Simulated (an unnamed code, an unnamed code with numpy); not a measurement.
# AgI: hot electrons and the phonons, part 2 of 4

How does electronic heating change the bonding of AgI? The cell was relaxed beforehand at this level; its volume lies 12.7 % under that of the starting entry.

unnamed code; DFT LDA, scalar-relativistic, plane waves, PAW.

So far. Step 3 (Ground state, smearing width 0.05 eV, width 0.05 eV): At this level the gap is 1.06 eV on the k-mesh of the self-consistent run, which can miss the band edges. The relaxed cell has a = 4.491, c = 6.343 Å (conventional setting).

## (4) Phonons, smearing width 0.05 eV, width 0.05 eV

Phonons follow from the second derivative of the energy, found here by linear response.

File input.yaml:

```yaml
crystal:
  lattice:
    - [-2.245302586, 2.245302586, 3.1716346927]
    - [2.245302586, -2.245302586, 3.1716346927]
    - [2.245302586, 2.245302586, -3.1716346927]
  atoms:
    - { symbol: Ag, position: [0.25, 0.75, 0.5] }
    - { symbol: I, position: [0.0, 0.0, 0.0] }
kpoints:
  mp_grid: { grid: [10, 10, 10] }
hamiltonian:
  xc: lda
scf:
  occupations: { method: fermi_dirac, width: 0.05 }
  n_extra_bands: 8
output:
  eigenvalues: true
phonons:
  method: dfpt
  qmesh: [2, 2, 2]
  temperatures: { t_max: 1000, t_step: 50 }
  qpath:
    path:
      - [[0.0, 0.0, 0.0], [0.0, 0.0, 0.5], [0.25, 0.25, 0.25], [0.0, 0.5, 0.0], [0.0, 0.0, 0.0], [0.5, 0.5, -0.5], [0.37529203, 0.62470797, -0.37529203]]
      - [[-0.37529203, 0.37529203, 0.37529203], [0.0, 0.0, 0.0]]
      - [[0.0, 0.0, 0.5], [-0.25058406, 0.25058406, 0.5]]
      - [[0.5, 0.5, -0.25058406], [0.5, 0.5, -0.5]]
    npoints: 10
```

On the command line:

```bash
$ dft run input.yaml --threads 4 --pin off --max-ram 8192MiB --backend cpu --events-out ev --progress --plain --runs-dir out
```

Numbers of over 12 decimals in the logs are rounded to 6 here.

What it wrote:

```text
Warning: phonons: the dynamical matrix that this run interpolates holds no multipole term above the dipole-dipole one, and a site of this crystal is no centre of inversion, so its interpolated transverse optical and acoustic branches and sound speeds can stay off near Gamma, and the density of states and the thermodynamics with them. What a run solves at a wave vector of phonons.qpoints, Gamma apart, where the deck admits one, is free of this, and under fd what a larger phonons.supercell samples
[...]
Crystal: 2 atoms, lattice volume = 63.958 Å³
Basis set: ecut = 420 eV, 1243 PW (Γ), exchange–correlation on 60×60×60 points (8 copies of the dense FFT grid, shifted against one another)
Bands: 26, of which v1, the nominal top of the filled ones, is band 18 counted from 1 (17 counted from 0)
Symmetry: 8 space group operations
k-points: 102 of 1000 (time reversal used)
[...]
SCF iter   1: F=—  HF=-14814.317334 eV  |F-HF|=—  |Δ(HF+E_count)|=         —  Δρ=7.41e-3  dr2=2.69e-2  ethr=1.77e-3  ⟨swp⟩=6.3  Hψ=13450  notcnv=0  defer=30
[...]
SCF iter   9: F=-14814.309174 eV  HF=-14814.309174 eV  |F-HF|=0.00e0  |Δ(HF+E_count)|=  2.91e-11  Δρ=1.84e-8  dr2=6.57e-14  ethr=1.00e-12  ⟨swp⟩=11.3  Hψ=15415  notcnv=0
SCF 1 converged in 9 iterations: F = -14814.309174 eV  dr2 = 6.57e-14
[...]
SCF iter   6: F=-14814.309174 eV  HF=-14814.309174 eV  |F-HF|=0.00e0  |Δ(HF+E_count)|=  1.82e-12  Δρ=1.74e-7  dr2=9.01e-12  ethr=1.00e-12  ⟨swp⟩=2.9  Hψ=7203  notcnv=0
SCF 2 converged in 6 iterations: F = -14814.309174 eV  dr2 = 9.01e-12
k-points: 282 of 1000 (irreducible under 2 space group operations, time reversal used)
[...]
SCF iter   6: F=-14814.309174 eV  HF=-14814.309174 eV  |F-HF|=7.64e-11  |Δ(HF+E_count)|=  1.64e-11  Δρ=3.94e-7  dr2=9.60e-11  ethr=1.00e-12  ⟨swp⟩=9.1  Hψ=32735  notcnv=0
SCF 3 converged in 6 iterations: F = -14814.309174 eV  dr2 = 9.60e-11
NSCF: frozen V_eff on 3 k-points
DFPT response loops at Γ: preconditioner auto → none (the input reference at scf.mixing.eps_inf says where Resta's filter doesn't serve); β = 0.50; Broyden in place of MSR1
── the response to a field inside a basis, on 14×14×16 k-points: an SCF that follows is theirs, and a resumed run solves both again ──
Bands: 19, of which v1, the nominal top of the filled ones, is band 18 counted from 1 (17 counted from 0)
k-points: 840 of 3136 (irreducible under 2 space group operations, time reversal used)
[...]
Eigensolver: Dense (840 Hₖ)
SCF iter   1: F=—  HF=-14814.306228 eV  |F-HF|=—  |Δ(HF+E_count)|=         —  Δρ=1.44e-4  dr2=1.88e-6  ethr=1.00e-1
[...]
SCF iter   4: F=-14814.306228 eV  HF=-14814.306228 eV  |F-HF|=3.67e-9  |Δ(HF+E_count)|=   4.15e-8  Δρ=4.86e-6  dr2=7.52e-9  ethr=6.88e-10
SCF 1 converged in 4 iterations: F = -14814.306228 eV  dr2 = 7.52e-9
[...]
DFPT response loops at q = (0, 0, 0) (fractional): preconditioner auto → none (partly filled bands, converged f_vac=0.187); β = 0.50; Broyden in place of MSR1
[...]
SCF converged after 9 iterations
Free energy (F): -14814.309174 eV
[...]
Internal energy: -14814.309174 eV  (E = F + TS)
E sigma→0 (E₀):  -14814.309174 eV
Entropy (-TS):   -0.000000 eV (-0.000 meV/atom)
Fermi energy:    8.114317 eV
[...]
--- Band table (eV; the first three rows and the last of 102) ---
  k-point 0: bands = [... 14 lower, 4.1123, 7.5352, 7.5352, 7.5376, 8.5938, 13.0755, 13.0755, 13.0774, ... 4 higher]
  k-point 1: bands = [... 14 lower, 4.1216, 6.9750, 7.3118, 7.3147, 9.3088, 12.6079, 13.3743, 13.3773, ... 4 higher]
  k-point 2: bands = [... 14 lower, 4.1469, 6.2245, 6.7788, 6.7828, 10.3745, 11.8464, 14.1544, 14.1618, ... 4 higher]
  k-point 101: bands = [... 14 lower, 4.2429, 4.6168, 5.4866, 5.4866, 10.7630, 11.1952, 16.0339, 17.2648, ... 4 higher]
--- Phonons (Γ-DFPT): 4 representative perturbations + reference (Σ response iterations 12) ---
  ASR residual: 4.981e-5 → 0.000e0 eV/Å²; symmetrization residual: 5.567e-6 eV/Å²
  ASR residual per site (eV/Å²): 4.03e-5 4.98e-5
  Γ frequencies (cm⁻¹): 0.00 0.00 0.00 117.55 117.72 117.72
  Unit cell's response to a homogeneous field: 3 representative field directions (Σ response iterations 18)
  ε∞ (high-frequency dielectric tensor):
        5.931474     0.000000     0.000000
        0.000000     5.931474     0.000000
        0.000000     0.000000     5.921877
  ε⁰ (static dielectric tensor): not given — the deck does not say what the cell's rigid motions are, and on a molecule in a box or a wire the rigid rotations would enter the sum over the modes at Γ. For a crystal or a slab, whose only rigid motions are the translations, set phonons.rigid_motions: translations.
  Born effective charges Z* (e; rows j = field, columns β = displacement):
    site 0:
         1.18120    0.00000    0.00000
        -0.00000    1.18120    0.00000
         0.00000    0.00000    1.17955
    site 1:
        -1.18120    0.00000   -0.00000
         0.00000   -1.18120    0.00000
        -0.00000    0.00000   -1.17955
  Z* charge neutrality: 4.921e-4 e pre-enforcement
  solved inside a basis spanned on the 10×10×10 k-mesh, on 14×14×16 k-points, its susceptibility summed on 16×16×18: ε∞ is read to err by 2.3e-2, Z* by 2.0e-2 e; Z* is corrected for what the basis lacks
  optical modes at Γ without the LO–TO term, one row a degenerate level:
      ω (cm⁻¹)  modes    IR ((D/Å)²/amu)
        117.55      1             0.5505
        117.72      2             1.1041
  optical modes at Γ + LO–TO along q̂ = [1.0000, 0.0000, 0.0000]:
      ω (cm⁻¹)  modes    IR ((D/Å)²/amu)
        117.55      1             0.5505
        117.72      1             0.5521
        130.24      1             0.5521
  optical modes at Γ + LO–TO along q̂ = [0.0000, 1.0000, 0.0000]:
      ω (cm⁻¹)  modes    IR ((D/Å)²/amu)
        117.55      1             0.5505
        117.72      1             0.5521
        130.24      1             0.5521
  optical modes at Γ + LO–TO along q̂ = [0.0000, 0.0000, 1.0000]:
      ω (cm⁻¹)  modes    IR ((D/Å)²/amu)
        117.72      2             1.1041
        130.07      1             0.5505
--- Phonons (arbitrary-q DFPT): 4 irreducible q on the 2×2×2 mesh ---
  q = [0.0000, 0.0000, 0.0000] (star 1, of the zone-centre solve; hermiticity 3.75e-6, symmetrization 6.08e-13): -0.00 0.00 0.00 117.55 117.72 117.72
  q = [0.0000, 0.0000, -0.5000] (star 2, 4 solved perturbations in 906 linear systems a pass and spin channel, the states on 282 of 1000 k-point pairs; hermiticity 5.85e-6, symmetrization 8.38e-13): 26.69 26.72 99.27 121.15 133.87 133.96
  q = [0.0000, -0.5000, 0.0000] (star 4, 6 solved perturbations on 282 of 1000 k-point pairs; hermiticity 3.47e-6, symmetrization 7.78e-13): 20.52 20.55 83.62 125.60 125.74 133.41
[...]
sum rule: each row above includes the acoustic sum rule's correction from the zone centre's row sums; it moved no ω² by more than (0.33 cm⁻¹)²
  mesh force constants: q→R imaginary residual 2.25e-17; ASR residual 4.981e-5 → 0.000e0 eV/Å²; symmetrization residual 3.553e-15 eV/Å²
  interpolated dispersion: 95 rows × 6 modes
  density of states and harmonic sums: on the 18×18×20 q-mesh, interpolated from the force constants of a 2×2×2 supercell (with the dipole–dipole term)
  largest difference from the sums on the solved wave vectors: F 8.04e-2 eV, S 1.13e-4 and C_V 3.23e-5 eV/K
  zero-point energy: 0.032200 eV/cell   skipped modes (ω ≤ 0): 3   left out of the sums: 7.72e-5 of the cell's modes: C_V's classical limit lies that fraction below 3 k_B per atom; for a crystal, a wire or a layer, F and S can be off by more, and a phonons.interpolated_qmesh denser along its periods is the remedy for the sampling
```

Wall time 4.7 min (4 threads of Arm Neoverse V1, shared host); peak memory 3.2 GiB; 18 min of CPU time.

This step gave:

```yaml
gamma_frequencies: 0, 0, 0, 117.5, 117.7, 117.7 cm⁻¹ (negative: imaginary), no LO-TO term
eps_static_absent: rigid_motions_undeclared
lowest_on_path: 0 cm⁻¹
zero_point_energy: 0.03220 eV/cell
point_group: -42m
unstable_on_mesh: no
share_imaginary: 0
highest_frequency: 139.2 cm⁻¹
mean_frequency: 86.6 cm⁻¹
phonon_gap: 98.8, 113.4 cm⁻¹, widest gap in the spectrum
debye_temperature_moment2: 182 K, from the second moment of the spectrum
log_mean_frequency: 69.9 cm⁻¹
```

LO-TO term included. Phonon branches along the path, in cm⁻¹:

| point | branch 1 | branch 2 | branch 3 | branch 4 | branch 5 | branch 6 |
| --- | --- | --- | --- | --- | --- | --- |
| Γ | 0 | 0 | 0 | 118 | 118 | 130 |
| X | 27 | 27 | 99 | 121 | 134 | 134 |
| P | 38 | 40 | 93 | 114 | 135 | 137 |
| N | 20 | 21 | 84 | 126 | 126 | 133 |
| Γ | 0 | 0 | 0 | 118 | 118 | 130 |
| M | 27 | 27 | 99 | 121 | 134 | 134 |
| S | 26 | 44 | 92 | 117 | 132 | 139 |
| jump to S0 | 26 | 44 | 92 | 117 | 132 | 139 |
| Γ | 0 | 0 | 0 | 118 | 118 | 130 |
| jump to X | 27 | 27 | 99 | 121 | 134 | 134 |
| R | 38 | 40 | 92 | 114 | 135 | 138 |
| jump to G | 38 | 40 | 92 | 114 | 135 | 138 |
| M | 27 | 27 | 99 | 121 | 134 | 134 |

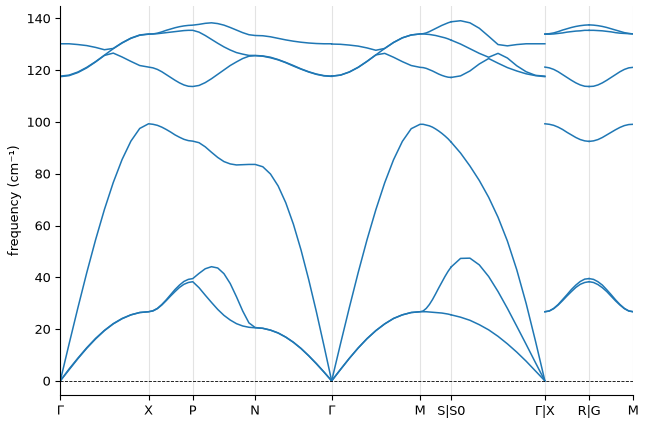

Phonon branches along the path.

The phonon density of states has structure finer than the step of the table below, so its rows give means over 10 cm⁻¹, whole bins alone (the curve runs from 1 to 139 cm⁻¹). Peaks (cm⁻¹: height): 25.0: 0.105, 83.0: 0.0640, 123.0: 0.180, 131.0: 0.160.

Tetrahedra on 18 18 20, mean over bins of 2 cm⁻¹. Phonon density of states against wavenumber; means over each step:

| wavenumber (cm⁻¹) | phonon density of states (1/cm⁻¹/cell) |
| --- | --- |
| 10 | 0.00988 |
| 20 | 0.0704 |
| 30 | 0.0687 |
| 40 | 0.0486 |
| 50 | 0.00933 |
| 60 | 0.00691 |
| 70 | 0.0137 |
| 80 | 0.0375 |
| 90 | 0.0311 |
| 100 | 0.00364 |
| 110 | 0.00190 |
| 120 | 0.108 |
| 130 | 0.141 |

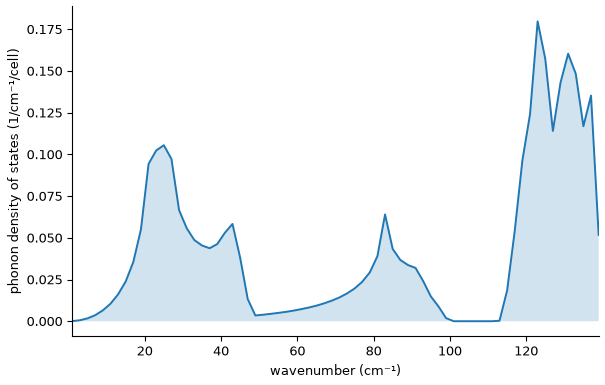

Phonon density of states, plotted against wavenumber.

## (5) Ground state, smearing width 0.2 eV, width 0.2 eV

Against step 3, at the same geometry, the smearing width changes.

input.yaml, the sections that differ from step 4:

```yaml
scf:
  occupations: { method: fermi_dirac, width: 0.2 }
  n_extra_bands: 8
output:
  forces: true
  stress: true
  eigenvalues: true
  populations: true
# crystal, kpoints, hamiltonian: as in step 4
# phonons: removed
```

What it wrote:

```text
[...]
Crystal: 2 atoms, lattice volume = 63.958 Å³
Basis set: ecut = 420 eV, 1243 PW (Γ)
Bands: 26, of which v1, the nominal top of the filled ones, is band 18 counted from 1 (17 counted from 0)
Symmetry: 8 space group operations
[...]
k-points: 102 of 1000 (time reversal used)
[...]
k-point 2: bands = [... 14 lower, 4.1461, 6.2239, 6.7781, 6.7821, 10.3742, 11.8462, 14.1541, 14.1615, ... 4 higher]
  k-point 101: bands = [... 14 lower, 4.2421, 4.6161, 5.4860, 5.4860, 10.7628, 11.1949, 16.0335, 17.2645, ... 4 higher]
--- Löwdin populations: 2 sites ---
  site symbol       q [e]
     0     Ag     18.5445
     1      I     17.2962
  spilling = 0.004427 (of n_electrons = 36.000000)
[key lines of the parts left out:]
SCF converged after 6 iterations
Free energy (F): -14814.309720 eV
Fermi energy:    8.413306 eV
P = ⅓ Tr σ = -0.0023 GPa (-0.023 kbar)
```

It took 5 s on 4 threads; peak memory 0.48 GiB; 19 s of CPU time.

Against step 3 (now smearing width 0.2 eV and width 0.2 eV), the free energy moves by -0.3 meV an atom and the gap on the ground-state mesh stays at 1.06 eV.

## (6) Phonons, smearing width 0.2 eV, width 0.2 eV

The geometry of step 4 again, with the smearing width changed.

input.yaml, the sections that differ from step 5:

```yaml
output:
  eigenvalues: true
phonons:
  method: dfpt
  qmesh: [2, 2, 2]
  temperatures: { t_max: 1000, t_step: 50 }
  qpath:
    path:
      - [[0.0, 0.0, 0.0], [0.0, 0.0, 0.5], [0.25, 0.25, 0.25], [0.0, 0.5, 0.0], [0.0, 0.0, 0.0], [0.5, 0.5, -0.5], [0.37529203, 0.62470797, -0.37529203]]
      - [[-0.37529203, 0.37529203, 0.37529203], [0.0, 0.0, 0.0]]
      - [[0.0, 0.0, 0.5], [-0.25058406, 0.25058406, 0.5]]
      - [[0.5, 0.5, -0.25058406], [0.5, 0.5, -0.5]]
    npoints: 10
# crystal, kpoints, hamiltonian, scf: as in step 5
```

What it wrote:

```text
[...]
Crystal: 2 atoms, lattice volume = 63.958 Å³
Basis set: ecut = 420 eV, 1243 PW (Γ), exchange–correlation on 60×60×60 points (8 copies of the dense FFT grid, shifted against one another)
Bands: 26, of which v1, the nominal top of the filled ones, is band 18 counted from 1 (17 counted from 0)
Symmetry: 8 space group operations
k-points: 102 of 1000 (time reversal used)
[...]
ω (cm⁻¹)  modes    IR ((D/Å)²/amu)
[...]
117.79      1             0.5521
        130.30      1             0.5521
  optical modes at Γ + LO–TO along q̂ = [0.0000, 0.0000, 1.0000]:
      ω (cm⁻¹)  modes    IR ((D/Å)²/amu)
        117.79      2             1.1041
        130.13      1             0.5505
--- Phonons (arbitrary-q DFPT): 4 irreducible q on the 2×2×2 mesh ---
[...]
interpolated dispersion: 95 rows × 6 modes
[...]
[key lines of the parts left out:]
SCF converged after 9 iterations
Free energy (F): -14814.309721 eV
Fermi energy:    8.413245 eV
```

Run time: 4.8 min. Hardware: 4 threads; peak memory 3.2 GiB; 19 min of CPU time.

Against step 4 (now smearing width 0.2 eV and width 0.2 eV), the free energy moves by -0.3 meV an atom and the gap on the ground-state mesh stays at 1.06 eV.

## (7) Ground state, smearing width 0.5 eV, width 0.5 eV

Against step 5, at the same geometry, the smearing width changes.

input.yaml, the sections that differ from step 6:

```yaml
scf:
  occupations: { method: fermi_dirac, width: 0.5 }
  n_extra_bands: 8
output:
  forces: true
  stress: true
  eigenvalues: true
  populations: true
# crystal, kpoints, hamiltonian: as in step 6
# phonons: removed
```

What it wrote:

```text
[...]
Crystal: 2 atoms, lattice volume = 63.958 Å³
Basis set: ecut = 420 eV, 1243 PW (Γ)
Bands: 26, of which v1, the nominal top of the filled ones, is band 18 counted from 1 (17 counted from 0)
Symmetry: 8 space group operations
[...]
k-points: 102 of 1000 (time reversal used)
[...]
k-point 2: bands = [... 14 lower, 4.1114, 6.1979, 6.7551, 6.7590, 10.3628, 11.8375, 14.1446, 14.1519, ... 4 higher]
  k-point 101: bands = [... 14 lower, 4.2076, 4.5864, 5.4652, 5.4652, 10.7545, 11.1827, 16.0233, 17.2542, ... 4 higher]
--- Löwdin populations: 2 sites ---
  site symbol       q [e]
     0     Ag     18.5547
     1      I     17.2801
  spilling = 0.004590 (of n_electrons = 36.000000)
[key lines of the parts left out:]
SCF converged after 7 iterations
Free energy (F): -14814.356989 eV
Fermi energy:    8.712480 eV
P = ⅓ Tr σ = 0.2167 GPa (2.167 kbar)
```

Run time: 5.1 s. Hardware: 4 threads; peak memory 0.48 GiB; 19 s of CPU time.

Against step 5 (now smearing width 0.5 eV and width 0.5 eV), the free energy moves by -23.6 meV an atom and the pressure goes from 0.00 to 0.22 GPa.

## (8) Phonons, smearing width 0.5 eV, width 0.5 eV

The geometry of step 6 again, with the smearing width changed.

input.yaml, the sections that differ from step 7:

```yaml
output:
  eigenvalues: true
phonons:
  method: dfpt
  qmesh: [2, 2, 2]
  temperatures: { t_max: 1000, t_step: 50 }
  qpath:
    path:
      - [[0.0, 0.0, 0.0], [0.0, 0.0, 0.5], [0.25, 0.25, 0.25], [0.0, 0.5, 0.0], [0.0, 0.0, 0.0], [0.5, 0.5, -0.5], [0.37529203, 0.62470797, -0.37529203]]
      - [[-0.37529203, 0.37529203, 0.37529203], [0.0, 0.0, 0.0]]
      - [[0.0, 0.0, 0.5], [-0.25058406, 0.25058406, 0.5]]
      - [[0.5, 0.5, -0.25058406], [0.5, 0.5, -0.5]]
    npoints: 10
# crystal, kpoints, hamiltonian, scf: as in step 7
```

What it wrote:

```text
[...]
Crystal: 2 atoms, lattice volume = 63.958 Å³
Basis set: ecut = 420 eV, 1243 PW (Γ), exchange–correlation on 60×60×60 points (8 copies of the dense FFT grid, shifted against one another)
Bands: 26, of which v1, the nominal top of the filled ones, is band 18 counted from 1 (17 counted from 0)
Symmetry: 8 space group operations
k-points: 102 of 1000 (time reversal used)
[...]
ω (cm⁻¹)  modes    IR ((D/Å)²/amu)
[...]
118.85      1             0.5521
        131.26      1             0.5521
  optical modes at Γ + LO–TO along q̂ = [0.0000, 0.0000, 1.0000]:
      ω (cm⁻¹)  modes    IR ((D/Å)²/amu)
        118.85      2             1.1041
        131.10      1             0.5505
--- Phonons (arbitrary-q DFPT): 4 irreducible q on the 2×2×2 mesh ---
[...]
interpolated dispersion: 95 rows × 6 modes
[...]
[key lines of the parts left out:]
SCF converged after 8 iterations
Free energy (F): -14814.356990 eV
Fermi energy:    8.712482 eV
```

It took 5 min on 4 threads; peak memory 3.2 GiB; 20 min of CPU time.

Against step 6 (now smearing width 0.5 eV and width 0.5 eV), the free energy moves by -23.6 meV an atom and the log mean frequency goes from 69.9 cm⁻¹ to 68.6 cm⁻¹.

## (9) Ground state, smearing width 0.9 eV, width 0.9 eV

The geometry of step 7 again, with the smearing width changed.

input.yaml, the sections that differ from step 8:

```yaml
scf:
  occupations: { method: fermi_dirac, width: 0.9 }
  n_extra_bands: 8
output:
  forces: true
  stress: true
  eigenvalues: true
  populations: true
# crystal, kpoints, hamiltonian: as in step 8
# phonons: removed
```

Wider smearing eases the sum over k-points of a metal but moves the result away from its zero-temperature value.

What it wrote:

```text
[...]
Crystal: 2 atoms, lattice volume = 63.958 Å³
Basis set: ecut = 420 eV, 1243 PW (Γ)
Bands: 26, of which v1, the nominal top of the filled ones, is band 18 counted from 1 (17 counted from 0)
Symmetry: 8 space group operations
[...]
k-points: 102 of 1000 (time reversal used)
[...]
k-point 2: bands = [... 14 lower, 3.9153, 6.0643, 6.6429, 6.6468, 10.3098, 11.7951, 14.0993, 14.1066, ... 4 higher]
  k-point 101: bands = [... 14 lower, 4.0165, 4.4233, 5.3635, 5.3635, 10.7150, 11.1223, 15.9819, 17.2055, ... 4 higher]
--- Löwdin populations: 2 sites ---
  site symbol       q [e]
     0     Ag     18.5593
     1      I     17.2027
  spilling = 0.006610 (of n_electrons = 36.000000)
[key lines of the parts left out:]
SCF converged after 7 iterations
Free energy (F): -14814.805115 eV
Fermi energy:    8.818725 eV
P = ⅓ Tr σ = 1.5938 GPa (15.938 kbar)
```

It took 5.2 s on 4 threads; peak memory 0.48 GiB; 20 s of CPU time.

Against step 7 (now smearing width 0.9 eV and width 0.9 eV), the free energy moves by -224.1 meV an atom and the pressure goes from 0.22 to 1.59 GPa. At 1.6 GPa the cell is away from the equilibrium volume of this level: left free, it would expand.

## (10) The series

This step: DFT LDA, scalar-relativistic, plane waves, PAW (unnamed code with numpy post-processing).

At the cell of the ground state; adiabatic phonons, no LO-TO term. Series, by row:

```csv
Fermi-Dirac width x as an electron temperature (eV),electron temperature (K),pressure change (GPa),gap between the band sets (eV),Fermi level - valence top (eV),largest force component (eV/Å),highest Γ mode (cm⁻¹),lowest optical Γ mode (cm⁻¹),lowest mode off Γ (cm⁻¹)
0.05,580,-0.003,1.056,0.5767,0,117.7,117.5,20.5
0.2,2321,0.001,1.057,0.8765,0,117.8,117.6,20.5
0.5,5802,0.22,1.072,1.2,0,118.8,118.7,19.3
0.9,10444,1.597,1.143,1.425,0,-,-,-
```

The frequency by Fermi-Dirac width x as an electron temperature:

```csv
Fermi-Dirac width x as an electron temperature (eV),highest Γ mode (cm⁻¹),lowest optical Γ mode (cm⁻¹),lowest mode off Γ (cm⁻¹)
0.050,118,118,20.5
0.200,118,118,20.5
0.500,119,119,19.3
0.900,-,-,-
```

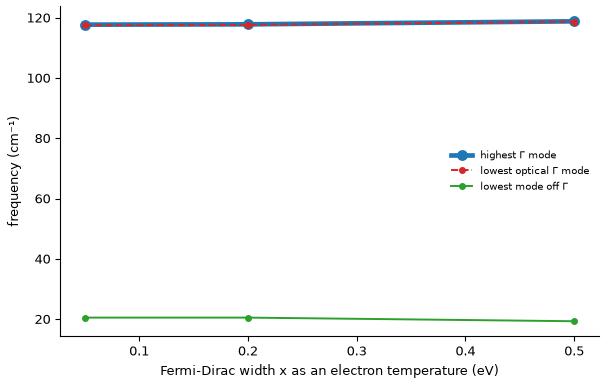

Frequency, plotted against Fermi-Dirac width x as an electron temperature.

(Continued in part 3 of 4.)

[Launcher and loader lines and one remark on files are left out of these logs.]

[Logs are printed without paths, hosts, clocks, repeated set-up lines and the standing remarks that a program may print on its own settings, such as how far it seeks lower states.]

[Hosts, paths, dates, database ids (printed as entryN), source tags and the programs' standing remarks are cut or masked in the printed files.]
